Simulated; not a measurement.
# GeNH2 (quartet): one geometry, many settings at distance Ge1–N2 = 2.073 Å

What do other methods and options give for GeNH2 (quartet) at this geometry, and how long do they take?

The runs use an electronic-structure code, Gaussian basis; the settings change from run to run.

32 further runs of the same task are left out: 4 for a known fault of the program, 3 for a mislabelled method, 17 that didn't finish, 8 set aside as unsound or not needed.

### 1 The geometry

The geometry derives from a PBE0/def2-TZVP stationary point (not a proven minimum). One bond is set to the value named and the two fragments are kept rigid. No spin-orbit coupling is included. The filled d shell of Ge may be among the frozen orbitals whatever the setting's name suggests; the logs give the count.

4 atoms, charge 0, spin multiplicity 4.

Atoms are counted from 1 here; the program's logs count them from 0.

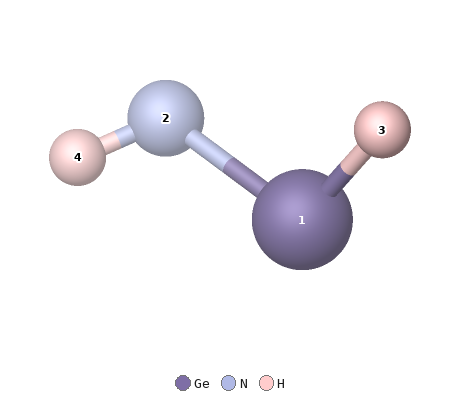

The geometry (germanium purple, nitrogen light blue, hydrogen pink); atoms are numbered from 1 in the order of the file.

Geometry (Å):

```xyz
4

Ge    0.00345    0.04730    0.34582
N    -0.07888   -0.18476   -1.71250
H     0.28539   -1.31540    1.04587
H     0.56214    0.47402   -2.17089
```

### 2 HF/6-31G

in.yaml

```yaml
crystal:
  periodic: [false, false, false]
  atoms:
    - {symbol: Ge, position_ang: [0.003450, 0.047301, 0.345821]}
    - {symbol: N, position_ang: [-0.078882, -0.184758, -1.712503]}
    - {symbol: H, position_ang: [0.285387, -1.315402, 1.045867]}
    - {symbol: H, position_ang: [0.562144, 0.474021, -2.170885]}
basis:
  gaussian: {orbitals: 6-31G}
magnetization: {spin_polarized: false, initial_magnetization: 3}
hamiltonian: {xc: hf}
scf: {lower_state_search: off}
output: {forces: true, orbitals: {seedname: orbitals}}
```

Launch:

```sh
dft run in.yaml --threads 1 --pin off --events-out ev --progress --plain --max-ram 2393MiB
```

What it wrote:

```text
Functional definition: HF
  name "HF"
  cite "Fock, Z. Phys. 61, 126 (1930) doi:10.1007/BF01340294"
  parent pbe
  exchange = exact_x
  correlation = 0
these checks for a lower state are left out or cut short: stability, starts, cluster_reference, orbital_swaps, neighbouring_geometries, increment
446 factors; integrals over basis functions are off by at most 5.4e-4 eV
mean field evaluation 1: about -57972.5438 eV, gradient 1.4e1 eV
mean field evaluation 2: about -57972.5455 eV, gradient 1.4e1 eV
mean field evaluation 4: about -57973.5327 eV, gradient 2.8e0 eV
mean field evaluation 8: about -57973.5813 eV, gradient 2.2e-1 eV
mean field -57973.58445892 eV, -2130.4899329583 hartree, gradient 2.2e-6 eV, S^2 3.750000; 0 other end points of the search recorded, 0 dependent functions left out
the calculation of the forces begins
reference -57973.58445892 eV, -2130.4899329583 hartree; 22, 19 occupied and 20, 23 virtual orbitals, 446 factors
Total energy: -57973.58445892 eV, -2130.4899329583 hartree
Atom 0 at     0.003450     0.047301     0.345821 Å, force    -0.013103    -0.455961    -1.496048 eV/Å
Atom 1 at    -0.078882    -0.184758    -1.712503 Å, force     0.326198     0.489638     1.386924 eV/Å
Atom 2 at     0.285387    -1.315402     1.045867 Å, force    -0.051264     0.211165    -0.017587 eV/Å
Atom 3 at     0.562144     0.474021    -2.170885 Å, force    -0.261832    -0.244842     0.126711 eV/Å
Dipole moment:     0.208939     0.350035     0.235122 e Å
Checks for a lower state left out: stability, starts, cluster_reference, orbital_swaps, neighbouring_geometries, increment
```

Run time: 0.66 s. Hardware: 1 thread of Arm Neoverse V1, shared host.

### 3 MP2 on ROHF/cc-pVDZ

in.yaml: that of step 2 with these lines changed.

```diff
@@ -8,6 +8,5 @@
 basis:
-  gaussian: {orbitals: 6-31G}
+  gaussian: {orbitals: cc-pVDZ}
 magnetization: {spin_polarized: false, initial_magnetization: 3}
-hamiltonian: {xc: hf}
-scf: {lower_state_search: off}
-output: {forces: true, orbitals: {seedname: orbitals}}
+correlation: {method: mp2, electrons: outside_noble_gas}
+scf: {lower_state_search: light}
```

Launched as before.

What it wrote:

```text
Functional definition: HF
  name "HF"
  cite "Fock, Z. Phys. 61, 126 (1930) doi:10.1007/BF01340294"
  parent pbe
  exchange = exact_x
  correlation = 0
551 factors; integrals over basis functions are off by at most 1.1e-3 eV
mean field evaluation 1: about -57981.5504 eV, gradient 1.4e1 eV
mean field evaluation 2: about -57981.5522 eV, gradient 1.4e1 eV
mean field evaluation 4: about -57982.5723 eV, gradient 3.2e0 eV
mean field evaluation 8: about -57982.6476 eV, gradient 2.7e-1 eV
mean field evaluation 16: about -57982.4942 eV, gradient 2.6e0 eV
mean field -57982.65087362 eV, -2130.8231175532 hartree, gradient 3.0e-6 eV, S^2 3.750000; 4 other end points of the search recorded, 0 dependent functions left out
mean field evaluation 32: about -57982.7337 eV, gradient 4.6e0 eV
15 core orbitals not correlated: weight in the atoms' cores, before any rotation towards them, 0.999 or more for the frozen orbitals, at most 0.001 for the correlated occupied ones
reference -57982.65087362 eV, -2130.8231175532 hartree; 7, 4 occupied and 29, 32 virtual orbitals, 551 factors
second order -5.48731318 eV of doubles, -0.13058843 eV of singles
Total energy: -57988.26877523 eV, -2131.0295716293 hartree
```

It took 1.7 s on 1 thread of Arm Neoverse V1, shared host.

### 4 CCSD(T) on UHF/cc-pVDZ

in.yaml: that of step 3 with these lines changed.

```diff
@@ -9,4 +9,5 @@
   gaussian: {orbitals: cc-pVDZ}
-magnetization: {spin_polarized: false, initial_magnetization: 3}
-correlation: {method: mp2, electrons: outside_noble_gas}
+magnetization: {spin_polarized: true, initial_magnetization: 3}
+hamiltonian: {pseudopotentials: {relativity: scalar}}
+correlation: {method: ccsd_t, electrons: outside_noble_gas, diis_vectors: 2}
 scf: {lower_state_search: light}
```

Launched as before.

What it wrote:

```text
Functional definition: HF
  name "HF"
  cite "Fock, Z. Phys. 61, 126 (1930) doi:10.1007/BF01340294"
  parent pbe
  exchange = exact_x
  correlation = 0
551 factors; integrals over basis functions are off by at most 1.1e-3 eV
mean field evaluation 1: about -58448.3381 eV, gradient 1.1e1 eV
mean field evaluation 2: about -58448.3398 eV, gradient 1.1e1 eV
mean field evaluation 4: about -58449.3868 eV, gradient 2.2e0 eV
mean field evaluation 8: about -58449.4777 eV, gradient 2.0e-1 eV
mean field evaluation 16: about -58449.3848 eV, gradient 2.2e0 eV
mean field evaluation 32: about -58447.0945 eV, gradient 7.5e-1 eV
mean field -58449.48064010 eV, -2147.9787950429 hartree, gradient 3.0e-6 eV, S^2 3.831206; 0 other end points of the search recorded, 0 dependent functions left out
15 core orbitals not correlated: weight in the atoms' cores, before any rotation towards them, 0.999 or more for the frozen orbitals, at most 0.001 for the correlated occupied ones
reference -58449.48064010 eV, -2147.9787950429 hartree; 7, 4 occupied and 29, 32 virtual orbitals, 551 factors
second order -5.16317840 eV of doubles, -0.00000000 eV of singles
cycle   1  -5.78464311 eV  change   -6.2e-1 eV  update   7.6e-2
cycle   2  -6.09262709 eV  change   -3.1e-1 eV  update   3.4e-2
cycle   3  -6.15399731 eV  change   -6.1e-2 eV  update   1.8e-2
cycle   4  -6.16407355 eV  change   -1.0e-2 eV  update   9.7e-3
cycle   5  -6.16997718 eV  change   -5.9e-3 eV  update   5.8e-3
cycle   6  -6.16955437 eV  change    4.2e-4 eV  update   3.1e-3
cycle   7  -6.16797693 eV  change    1.6e-3 eV  update   2.1e-3
cycle   8  -6.16780503 eV  change    1.7e-4 eV  update   1.2e-3
cycle   9  -6.16753503 eV  change    2.7e-4 eV  update   7.7e-4
cycle  10  -6.16725759 eV  change    2.8e-4 eV  update   5.2e-4
cycle  11  -6.16708261 eV  change    1.7e-4 eV  update   2.5e-4
cycle  12  -6.16693346 eV  change    1.5e-4 eV  update   2.0e-4
cycle  13  -6.16680892 eV  change    1.2e-4 eV  update   1.4e-4
cycle  14  -6.16680598 eV  change    2.9e-6 eV  update   9.4e-5
cycle  15  -6.16681232 eV  change   -6.3e-6 eV  update   5.9e-5
cycle  16  -6.16681877 eV  change   -6.4e-6 eV  update   2.1e-5
cycle  17  -6.16681826 eV  change    5.1e-7 eV  update   1.4e-5
cycle  18  -6.16681954 eV  change   -1.3e-6 eV  update   9.6e-6
perturbative correction -0.17114226 eV, -0.0062893620 hartree
Total energy: -58455.81860190 eV, -2148.2117108427 hartree
Relativity: scalar
```

It took 2.8 s on 1 thread of Arm Neoverse V1, shared host.

From the report: ⟨S²⟩ of the determinant 3.831 (pure quartet: 3.75); correlation -6.3380 eV; T1 0.029; largest double amplitude 0.05.

### 5 BCCD on ROHF/def2-SVP

in.yaml

```yaml
crystal:
  periodic: [false, false, false]
  atoms:
    - {symbol: Ge, position_ang: [0.003450, 0.047301, 0.345821]}
    - {symbol: N, position_ang: [-0.078882, -0.184758, -1.712503]}
    - {symbol: H, position_ang: [0.285387, -1.315402, 1.045867]}
    - {symbol: H, position_ang: [0.562144, 0.474021, -2.170885]}
basis:
  gaussian: {orbitals: def2-SVP}
magnetization: {spin_polarized: false, initial_magnetization: 3}
correlation: {method: bccd, electrons: outside_noble_gas}
output: {forces: true}
```

The command is unchanged.

What it wrote:

```text
Functional definition: HF
  name "HF"
  cite "Fock, Z. Phys. 61, 126 (1930) doi:10.1007/BF01340294"
  parent pbe
  exchange = exact_x
  correlation = 0
562 factors; integrals over basis functions are off by at most 1.2e-3 eV
mean field evaluation 1: about -57973.8328 eV, gradient 1.5e1 eV
mean field evaluation 2: about -57973.8342 eV, gradient 1.5e1 eV
mean field evaluation 4: about -57974.8821 eV, gradient 3.2e0 eV
mean field evaluation 8: about -57974.9587 eV, gradient 2.3e-1 eV
mean field evaluation 16: about -57974.5940 eV, gradient 8.8e0 eV
mean field evaluation 32: about -57972.0027 eV, gradient 1.8e1 eV
mean field evaluation 64: about -57973.3623 eV, gradient 2.3e-1 eV
mean field evaluation 96: about -57969.1139 eV, gradient 1.6e1 eV
mean field -57974.96086220 eV, -2130.5405148459 hartree, gradient 2.2e-6 eV, S^2 3.750000; 4 other end points of the search recorded, 0 dependent functions left out
mean field evaluation 128: about -57973.9898 eV, gradient 7.1e0 eV
determinant -57974.96086220 eV, -2130.5405148459 hartree, with singles and doubles -57981.41404855 eV, -2130.7776650700 hartree
determinant -57973.36238072 eV, -2130.4817717352 hartree, with singles and doubles -57979.73709813 eV, -2130.7160382788 hartree
15 core orbitals not correlated: weight in the atoms' cores, before any rotation towards them, 0.999 or more for the frozen orbitals, at most 0.001 for the correlated occupied ones
reference -57974.96086220 eV, -2130.5405148459 hartree; 7, 4 occupied and 34, 37 virtual orbitals, 562 factors
second order -5.47338632 eV of doubles, -0.12661196 eV of singles
cycle   1  -6.45464801 eV  change   -1.5e-3 eV  update   1.7e-2
cycle   2  -6.45815933 eV  change   -3.5e-3 eV  update   8.3e-3
cycle   3  -6.45578416 eV  change    2.4e-3 eV  update   5.9e-3
cycle   4  -6.45358963 eV  change    2.2e-3 eV  update   4.2e-3
cycle   5  -6.45559454 eV  change   -2.0e-3 eV  update   2.4e-3
cycle   6  -6.45545598 eV  change    1.4e-4 eV  update   1.4e-3
cycle   7  -6.45580251 eV  change   -3.5e-4 eV  update   8.4e-4
cycle   8  -6.45588660 eV  change   -8.4e-5 eV  update   5.6e-4
cycle   9  -6.45565528 eV  change    2.3e-4 eV  update   3.6e-4
cycle  10  -6.45568511 eV  change   -3.0e-5 eV  update   2.0e-4
cycle  11  -6.45570603 eV  change   -2.1e-5 eV  update   9.0e-5
cycle  12  -6.45570113 eV  change    4.9e-6 eV  update   3.9e-5
cycle  13  -6.45570628 eV  change   -5.1e-6 eV  update   1.6e-5
cycle  14  -6.45570577 eV  change    5.0e-7 eV  update   7.8e-6
cycle  15  -6.45570638 eV  change   -6.1e-7 eV  update   3.9e-6
cycle  16  -6.45570710 eV  change   -7.2e-7 eV  update   2.2e-6
cycle  17  -6.45570681 eV  change    2.9e-7 eV  update   1.2e-6
cycle  18  -6.45570656 eV  change    2.5e-7 eV  update   6.9e-7
the calculation of the forces begins
Total energy: -57981.41656876 eV, -2130.7777576861 hartree
Atom 0 at     0.003450     0.047301     0.345821 Å, force     0.040934     0.001116    -1.128307 eV/Å
Atom 1 at    -0.078882    -0.184758    -1.712503 Å, force    -0.257428    -0.312385     1.177020 eV/Å
Atom 2 at     0.285387    -1.315402     1.045867 Å, force    -0.031513    -0.032115    -0.028073 eV/Å
Atom 3 at     0.562144     0.474021    -2.170885 Å, force     0.248007     0.343384    -0.020639 eV/Å
Dipole moment:     0.156446     0.214619    -0.001178 e Å
```

Run time: 8.5 s. Hardware: 1 thread of Arm Neoverse V1, shared host.

From the report: correlation -6.4557 eV; largest double amplitude 0.05.

### 6 CCSD(T)/def2-SVP

in.yaml: that of step 5 with these lines changed.

```diff
@@ -10,3 +10,3 @@
 magnetization: {spin_polarized: false, initial_magnetization: 3}
-correlation: {method: bccd, electrons: outside_noble_gas}
-output: {forces: true}
+hamiltonian: {xc: {name: B3LYP}}
+correlation: {method: ccsd_t, electrons: valence}
```

Launched as before.

What it wrote:

```text
Functional definition: B3LYP
  name "B3LYP"
  cite "Stephens, Devlin, Chabalowski & Frisch, J. Phys. Chem. 98, 11623 (1994) doi:10.1021/j100096a001"
  cite "Becke, Phys. Rev. A 38, 3098 (1988) doi:10.1103/PhysRevA.38.3098"
  cite "Lee, Yang & Parr, Phys. Rev. B 37, 785 (1988) doi:10.1103/PhysRevB.37.785"
  cite "Vosko, Wilk & Nusair, Can. J. Phys. 58, 1200 (1980) doi:10.1139/p80-159"
  parameter a0 = 0.2
  parameter ax = 0.72
  parameter ac = 0.81
  exchange = (1 - a0 - ax)*slater_x + ax*b88_x + a0*exact_x
  correlation = (1 - ac)*vwn_rpa_c + ac*lyp_c
562 factors; integrals over basis functions are off by at most 1.2e-3 eV
mean field evaluation 1: about -58026.1269 eV, gradient 3.3e1 eV
mean field evaluation 2: about -58026.1685 eV, gradient 3.3e1 eV
mean field evaluation 4: about -58028.2243 eV, gradient 1.3e1 eV
mean field evaluation 8: about -58029.0519 eV, gradient 8.7e-1 eV
mean field evaluation 16: about -58029.0562 eV, gradient 7.5e-4 eV
mean field evaluation 32: about -58027.2966 eV, gradient 5.8e0 eV
mean field -58029.05617800 eV, -2132.5284810344 hartree, gradient 7.2e-6 eV, S^2 3.750000; 3 other end points of the search recorded, 0 dependent functions left out
10 core orbitals not correlated: weight in the atoms' cores, before any rotation towards them, 1.000 or more for the frozen orbitals, at most 0.000 for the correlated occupied ones
reference -57974.32852542 eV, -2130.5172768980 hartree; 12, 9 occupied and 34, 37 virtual orbitals, 562 factors
second order -9.68807932 eV of doubles, -0.62609138 eV of singles
cycle   1  -9.88285486 eV  change    4.2e-1 eV  update   8.6e-2
cycle   2  -10.23980127 eV  change   -3.6e-1 eV  update   3.2e-2
cycle   3  -10.32101965 eV  change   -8.1e-2 eV  update   1.3e-2
cycle   4  -10.32346818 eV  change   -2.4e-3 eV  update   5.7e-3
cycle   5  -10.32716796 eV  change   -3.7e-3 eV  update   3.1e-3
cycle   6  -10.32709142 eV  change    7.7e-5 eV  update   1.7e-3
cycle   7  -10.32728945 eV  change   -2.0e-4 eV  update   9.9e-4
cycle   8  -10.32754082 eV  change   -2.5e-4 eV  update   6.8e-4
cycle   9  -10.32736717 eV  change    1.7e-4 eV  update   4.1e-4
cycle  10  -10.32727958 eV  change    8.8e-5 eV  update   2.3e-4
cycle  11  -10.32741367 eV  change   -1.3e-4 eV  update   1.4e-4
cycle  12  -10.32736295 eV  change    5.1e-5 eV  update   8.0e-5
cycle  13  -10.32743489 eV  change   -7.2e-5 eV  update   3.8e-5
cycle  14  -10.32740128 eV  change    3.4e-5 eV  update   1.7e-5
cycle  15  -10.32740395 eV  change   -2.7e-6 eV  update   7.9e-6
perturbative correction -0.33752612 eV, -0.0124038563 hartree
Total energy: -57984.99345549 eV, -2130.9092058492 hartree
```

Run time: 7.5 s. Hardware: 1 thread of Arm Neoverse V1, shared host.

From the report: correlation -10.6649 eV; T1 0.022; largest double amplitude 0.05. The orbitals are Kohn-Sham ones, so correlation energy and T1 don't compare with those on Hartree-Fock orbitals.

### 7 The runs in one table

Where basis and cores are those of an earlier UCCSDT(Q)/cc-pVDZ run (-57989.3896 eV), and the state is the same kind, the miss against it is given.

| level | correlated | functions | energy (eV) | from UCCSDT(Q) (meV) | time |
| --- | --- | --- | --- | --- | --- |
| HF/6-31G |  | 42 | -57973.5845 |  | 0.66 s |
| MP2 on ROHF/cc-pVDZ | outside noble gas | 51 | -57988.2688 | 1120.8 | 1.7 s |
| CCSD(T) on UHF/cc-pVDZ (relativity set) | outside noble gas | 51 | -58455.8186 |  | 2.8 s |
| BCCD on ROHF/def2-SVP | outside noble gas | 56 | -57981.4166 |  | 8.5 s |
| CCSD(T)/def2-SVP (on B3LYP orbitals) | valence | 56 | -57984.9935 |  | 7.5 s |

### 8 Outcome

| quantity | value |
| --- | --- |
| runs | 5 |
| quickest | HF/6-31G, 0.66 s |
| slowest | BCCD on ROHF/def2-SVP, 8.5 s |

In words: Total energies in different bases, with other cores or another treatment of relativity can't be set against each other. BCCD on ROHF/def2-SVP took 13 times as long as HF/6-31G; the jobs differ in more than the method.
